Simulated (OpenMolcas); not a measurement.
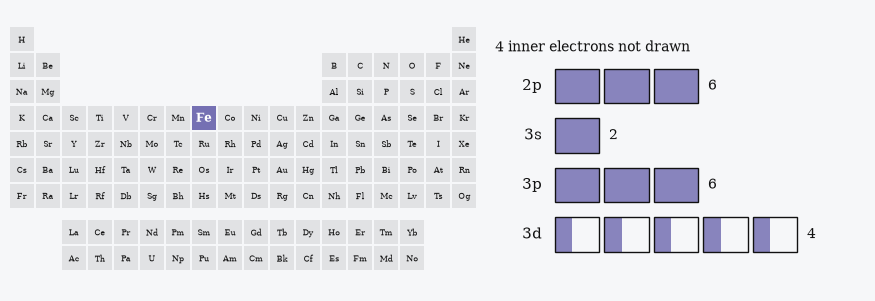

Fig. 1: Left, the place of iron in the periodic table; right, the outer shells of the leading configuration of the lowest level: a box for each of the 2l + 1 orbitals, shaded by the share of the shell that is filled, with the electron count at the right.

**Multiconfigurational calculation: Fe⁴⁺ (part 1 of 2)**

Fe⁴⁺, among 8 point charges of −1.5 e at 1.82 Å, cube (Oh), whose field is part of the energies. Computed at this level: state-averaged CASSCF, active space 4 electrons in the shell 3d, basis ANO-RCC-VTZP, DKH2 scalar Hamiltonian, spin-orbit coupling by RASSI with atomic mean-field integrals (OpenMolcas).

Key numbers:

```tsv
quantity	value
outcome	converged
energy of the lowest spin-free term	−1281.46324 hartree
energy of the lowest spin-orbit level	−1281.46551 hartree
largest spread among components of a term	0.0 cm⁻¹
hardware	1 thread of Arm Neoverse V1, 24 GiB of memory available, shared host
wall time	24 s
```

Remarks:

Without dynamic correlation the splittings between terms come out too large, often by 20 to 50 %. To bear in mind: point charges lack covalency, field too small at true ligand charges; small active space favours high spin, ground spin may be wrong.

Input:
```
&GATEWAY
Coord
1

Fe 0.0 0.0 0.0
Basis=ANO-RCC-VTZP
Group=XYZ
NoMove
AngMom=0.0 0.0 0.0
AMFI
XField
4 Angstrom 0
1.050777 1.050777 1.050777 -1.500000
1.050777 1.050777 -1.050777 -1.500000
1.050777 -1.050777 1.050777 -1.500000
1.050777 -1.050777 -1.050777 -1.500000
&SEWARD
&RASSCF
FileOrb=start.orb
Symmetry=1
Spin=5
nActEl=4 0 0
Inactive=3 6
Ras2=5 0
CIRoot=5 5 1
SDav=5
CIMx=300
Iter=120 100
PrWF=0.3
OrbListing=Nothing
MaxOrb=0
>>> COPY $Project.JobIph JOB001
&RASSCF
FileOrb=start.orb
Symmetry=1
Spin=3
nActEl=4 0 0
Inactive=3 6
Ras2=5 0
CIRoot=45 45 1
SDav=45
CIMx=300
Iter=120 100
PrWF=0.3
OrbListing=Nothing
MaxOrb=0
>>> COPY $Project.JobIph JOB002
&RASSCF
FileOrb=start.orb
Symmetry=1
Spin=1
nActEl=4 0 0
Inactive=3 6
Ras2=5 0
CIRoot=50 50 1
SDav=50
CIMx=300
Iter=120 100
PrWF=0.3
OrbListing=Nothing
MaxOrb=0
>>> COPY $Project.JobIph JOB003
&RASSI
NrOfJobIphs=3 5 45 50
1 2 3 4 5
1 2 3 4 5 6 7 8 9 10 11 12 13 14 15 16 17 18 19 20 21 22 23 24 25 26 27
28 29 30 31 32 33 34 35 36 37 38 39 40 41 42 43 44 45
1 2 3 4 5 6 7 8 9 10 11 12 13 14 15 16 17 18 19 20 21 22 23 24 25 26 27
28 29 30 31 32 33 34 35 36 37 38 39 40 41 42 43 44 45 46 47 48 49 50
IphNames
JOB001
JOB002
JOB003
EJob
SpinOrbit
DIPRint=1.0
SOCoupling=1000.0
Subsets=2
Property=9
'ANGMOM' 1 'ANGMOM' 2 'ANGMOM' 3 'MLTPL  1' 1 'MLTPL  1' 2 'MLTPL  1' 3
'AMFI' 1 'AMFI' 2 'AMFI' 3
SOProperty=3
'ANGMOM' 1 'ANGMOM' 2 'ANGMOM' 3
```

The file start.orb holds starting orbitals from an earlier step. A driver script formed the levels outside the program, from RASSI's spin-orbit matrix and the active-space energies, averaged over the components of each term or state.

Launched with:
```bash
OMP_NUM_THREADS=1 MOLCAS_MEM=1689 MOLCAS_PROJECT=a pymolcas a.inp > a.log  # once for each step of the input, in one work folder
```

The program's output (extracts):
```
--- SEWARD ---
Basis set label: FE.ANO-RCC...6S5P3D2F1G.

      Electronic valence basis set:
      ------------------
      Associated Effective Charge  26.000000 au
      Associated Actual Charge     26.000000 au
      Nuclear Model: Point charge

      Shell  nPrim  nBasis  Cartesian Spherical Contaminant
         s      21       6        X
         p      15       5        X
         d      10       3                 X
         f       6       2                 X
         g       4       1                 X
                  Relativistic Douglas-Kroll-Hess integrals:
                    - DKH order of Hamiltonian: 2
                    - DKH order of Properties : 0
                  Atomic mean-field integrals
--- RASSCF ---
Wave function specifications:
      -----------------------------

      Number of closed shell electrons          18
      Number of electrons in active shells       4
      Max number of holes in RAS1 space          0
      Max nr of electrons in RAS3 space          0
      Number of inactive orbitals                9
      Number of active orbitals                  5
      Number of secondary orbitals              45
      Spin quantum number                      2.0
      State symmetry                             1
Orbital specifications:
      -----------------------

      Symmetry species                           1   2
                                                ag  au
      Frozen orbitals                            0   0
      Inactive orbitals                          3   6
      Active orbitals                            5   0
      RAS1 orbitals                              0   0
      RAS2 orbitals                              5   0
      RAS3 orbitals                              0   0
      Secondary orbitals                        22  23
      Deleted orbitals                           0   0
      Number of basis functions                 30  29
      Number of CSFs                             5
      Number of root(s) required                 5
      Iter CI   SX   CI       RASSCF       Energy    max ROT     max BLB   max BLB  Level Ln srch  Step   QN
          iter iter root      energy       change     param      element    value   shift minimum  type update
 Nr of preliminary CI iterations:   1
      Total energies have been shifted. Add                -1000.00 au
        1   1    9    0  -280.87888765    0.00E+00  -1.94E-01*   4  10 2 -6.50E-01*  0.53   0.00    SX    NO
        2   1    8    0  -281.43014366   -5.51E-01*  3.11E-02    5  11 2  1.90E-01*  0.90   0.00    SX    NO
        3   1    8    0  -281.45723790   -2.71E-02*  1.31E-02    5  13 1  2.27E-02*  0.85   0.00    SX    NO
        4   1    7    0  -281.45895263   -1.71E-03*  2.87E-03    5  11 2  9.94E-03*  0.87   0.00    SX    NO
        5   1    7    0  -281.45907446   -1.22E-04* -1.44E-03    8  16 1  1.61E-03*  0.87   1.33    QN   YES
        6   1    5    0  -281.45908487   -1.04E-05* -5.01E-05    4  10 2  2.80E-04*  0.87   0.98    QN   YES
        7   1    5    0  -281.45908492   -4.98E-08*  1.07E-05    6  15 2  3.79E-05   0.87   1.08    QN   YES
        8   1    4    0  -281.45908493   -2.41E-09  -2.53E-06    6  15 2  5.85E-06   0.87   1.17    QN   YES
      Convergence after  8 iterations
        9   1    4    0  -281.45908493   -7.07E-11  -2.53E-06    8  21 1 -4.40E-07   0.87   1.17    QN   YES
      Natural orbitals and occupation numbers for root  1
      sym 1:   1.000000   0.000000   1.000000   1.000000   1.000000
      Natural orbitals and occupation numbers for root  2
      sym 1:  -0.000000   1.000000   1.000000   1.000000   1.000000
      Natural orbitals and occupation numbers for root  3
      sym 1:   1.000000   1.000000  -0.000000   1.000000   1.000000
::    RASSCF root number  1 Total energy:  -1281.46323862
::    RASSCF root number  2 Total energy:  -1281.46323862
::    RASSCF root number  3 Total energy:  -1281.46323862
::    RASSCF root number  4 Total energy:  -1281.45285439
::    RASSCF root number  5 Total energy:  -1281.45285439
--- RASSCF ---
Wave function specifications:
      -----------------------------

      Number of closed shell electrons          18
      Number of electrons in active shells       4
      Max number of holes in RAS1 space          0
      Max nr of electrons in RAS3 space          0
      Number of inactive orbitals                9
      Number of active orbitals                  5
      Number of secondary orbitals              45
      Spin quantum number                      1.0
      State symmetry                             1
Orbital specifications:
      -----------------------

      Symmetry species                           1   2
                                                ag  au
      Frozen orbitals                            0   0
      Inactive orbitals                          3   6
      Active orbitals                            5   0
      RAS1 orbitals                              0   0
      RAS2 orbitals                              5   0
      RAS3 orbitals                              0   0
      Secondary orbitals                        22  23
      Deleted orbitals                           0   0
      Number of basis functions                 30  29
      Number of CSFs                            45
      Number of root(s) required                45
      Iter CI   SX   CI       RASSCF       Energy    max ROT     max BLB   max BLB  Level Ln srch  Step   QN
          iter iter root      energy       change     param      element    value   shift minimum  type update
 Nr of preliminary CI iterations:   1
      Total energies have been shifted. Add                -1000.00 au
        1   1    7    0  -281.27227166    0.00E+00   8.12E-03    8  16 1 -1.70E-02*  0.87   0.00    SX    NO
        2   1    8    0  -281.27328468   -1.01E-03*  1.25E-03    6  10 2 -1.19E-02*  0.85   0.00    SX    NO
        3   1    7    0  -281.27335458   -6.99E-05*  6.65E-04    6  10 2 -1.55E-03*  0.85   0.00    SX    NO
        4   1    7    0  -281.27336061   -6.03E-06* -1.78E-04    6  10 2 -8.53E-04*  0.85   0.00    SX    NO
        5   1    6    0  -281.27336119   -5.77E-07*  7.69E-05    6  10 2 -1.96E-04*  0.85   1.43    LS   YES
        6   1    5    0  -281.27336124   -5.80E-08*  2.43E-05    6  13 2 -8.92E-05   0.85   1.00    QN   YES
        7   1    4    0  -281.27336125   -6.40E-09   2.83E-06    3  10 2  1.02E-05   0.85   0.89    QN   YES
      Convergence after  7 iterations
        8   1    4    0  -281.27336125   -1.87E-10   2.83E-06    6  13 2 -1.51E-06   0.85   0.89    QN   YES
      Natural orbitals and occupation numbers for root  1
      sym 1:   0.299708   0.680582   1.469787   0.419282   1.130641
      Natural orbitals and occupation numbers for root  2
      sym 1:   0.299709   0.419317   1.130690   0.680544   1.469741
      Natural orbitals and occupation numbers for root  3
      sym 1:   0.792387   0.307438   1.632612   0.307476   0.960086
::    RASSCF root number  1 Total energy:  -1281.34627877
::    RASSCF root number  2 Total energy:  -1281.34627877
::    RASSCF root number  3 Total energy:  -1281.34627877
::    RASSCF root number  4 Total energy:  -1281.34202010
::    RASSCF root number  5 Total energy:  -1281.34202010
::    RASSCF root number  6 Total energy:  -1281.34202010
::    RASSCF root number  7 Total energy:  -1281.33684057
::    RASSCF root number  8 Total energy:  -1281.33684057
::    RASSCF root number  9 Total energy:  -1281.33684057
::    RASSCF root number 10 Total energy:  -1281.33382440
::    RASSCF root number 11 Total energy:  -1281.33382440
::    RASSCF root number 12 Total energy:  -1281.32498268
::    RASSCF root number 13 Total energy:  -1281.32498268
::    RASSCF root number 14 Total energy:  -1281.32498268
::    RASSCF root number 15 Total energy:  -1281.31999395
::    RASSCF root number 16 Total energy:  -1281.31999395
::    RASSCF root number 17 Total energy:  -1281.31999395
::    RASSCF root number 18 Total energy:  -1281.31640443
::    RASSCF root number 19 Total energy:  -1281.31640443
::    RASSCF root number 20 Total energy:  -1281.31640443
::    RASSCF root number 21 Total energy:  -1281.31537801
::    RASSCF root number 22 Total energy:  -1281.31020061
::    RASSCF root number 23 Total energy:  -1281.31020061
::    RASSCF root number 24 Total energy:  -1281.31020061
::    RASSCF root number 25 Total energy:  -1281.30494334
::    RASSCF root number 26 Total energy:  -1281.30494334
::    RASSCF root number 27 Total energy:  -1281.29961571
::    RASSCF root number 28 Total energy:  -1281.29961571
::    RASSCF root number 29 Total energy:  -1281.29961571
::    RASSCF root number 30 Total energy:  -1281.29961562
--- RASSCF ---
Wave function specifications:
      -----------------------------

      Number of closed shell electrons          18
      Number of electrons in active shells       4
      Max number of holes in RAS1 space          0
      Max nr of electrons in RAS3 space          0
      Number of inactive orbitals                9
      Number of active orbitals                  5
      Number of secondary orbitals              45
      Spin quantum number                      0.0
      State symmetry                             1
Orbital specifications:
      -----------------------

      Symmetry species                           1   2
                                                ag  au
      Frozen orbitals                            0   0
      Inactive orbitals                          3   6
      Active orbitals                            5   0
      RAS1 orbitals                              0   0
      RAS2 orbitals                              5   0
      RAS3 orbitals                              0   0
      Secondary orbitals                        22  23
      Deleted orbitals                           0   0
      Number of basis functions                 30  29
      Number of CSFs                            50
      Number of root(s) required                50
      Iter CI   SX   CI       RASSCF       Energy    max ROT     max BLB   max BLB  Level Ln srch  Step   QN
          iter iter root      energy       change     param      element    value   shift minimum  type update
 Nr of preliminary CI iterations:   1
      Total energies have been shifted. Add                -1000.00 au
        1   1    6    0  -281.18104229    0.00E+00   3.41E-03    4  12 1 -7.75E-03*  0.85   0.00    SX    NO
        2   1    7    0  -281.18129308   -2.51E-04*  4.97E-04    6  12 2 -5.96E-03*  0.84   0.00    SX    NO
        3   1    7    0  -281.18131058   -1.75E-05*  2.77E-04    6  12 2 -7.20E-04*  0.84   0.00    SX    NO
        4   1    6    0  -281.18131211   -1.53E-06*  7.64E-05    6  12 2 -4.23E-04*  0.84   0.00    SX    NO
        5   1    5    0  -281.18131226   -1.50E-07*  3.36E-05    6  12 2 -9.30E-05   0.84   1.44    LS   YES
        6   1    5    0  -281.18131227   -1.55E-08*  1.20E-05    6  12 2  5.20E-05   0.84   1.00    QN   YES
        7   1    4    0  -281.18131228   -2.09E-09  -1.65E-06    3  12 2  5.53E-06   0.84   0.90    QN   YES
      Convergence after  7 iterations
        8   1    4    0  -281.18131228   -7.00E-11  -1.65E-06    6  19 1 -6.88E-07   0.84   0.90    QN   YES
      Natural orbitals and occupation numbers for root  1
      sym 1:   1.784121   0.143920   0.143920   0.143920   1.784121
      Natural orbitals and occupation numbers for root  2
      sym 1:   0.951042   1.042869   0.099781   0.147737   1.758572
      Natural orbitals and occupation numbers for root  3
      sym 1:   1.096046   0.209893   0.095425   0.893122   1.705514
::    RASSCF root number  1 Total energy:  -1281.29463587
::    RASSCF root number  2 Total energy:  -1281.28823837
::    RASSCF root number  3 Total energy:  -1281.28823837
::    RASSCF root number  4 Total energy:  -1281.28823837
::    RASSCF root number  5 Total energy:  -1281.28206941
::    RASSCF root number  6 Total energy:  -1281.28206941
::    RASSCF root number  7 Total energy:  -1281.28206941
::    RASSCF root number  8 Total energy:  -1281.27473995
::    RASSCF root number  9 Total energy:  -1281.27473995
::    RASSCF root number 10 Total energy:  -1281.27318946
::    RASSCF root number 11 Total energy:  -1281.27209489
::    RASSCF root number 12 Total energy:  -1281.27209489
::    RASSCF root number 13 Total energy:  -1281.27209489
::    RASSCF root number 14 Total energy:  -1281.27101630
::    RASSCF root number 15 Total energy:  -1281.26806583
::    RASSCF root number 16 Total energy:  -1281.26806583
::    RASSCF root number 17 Total energy:  -1281.26806583
::    RASSCF root number 18 Total energy:  -1281.26432335
::    RASSCF root number 19 Total energy:  -1281.26432335
::    RASSCF root number 20 Total energy:  -1281.25744292
::    RASSCF root number 21 Total energy:  -1281.25744292
::    RASSCF root number 22 Total energy:  -1281.25744292
::    RASSCF root number 23 Total energy:  -1281.23340323
::    RASSCF root number 24 Total energy:  -1281.22527437
::    RASSCF root number 25 Total energy:  -1281.22527437
::    RASSCF root number 26 Total energy:  -1281.22527437
::    RASSCF root number 27 Total energy:  -1281.21252458
::    RASSCF root number 28 Total energy:  -1281.21252458
::    RASSCF root number 29 Total energy:  -1281.18471421
::    RASSCF root number 30 Total energy:  -1281.18274079
```

(Continued in part 2.)
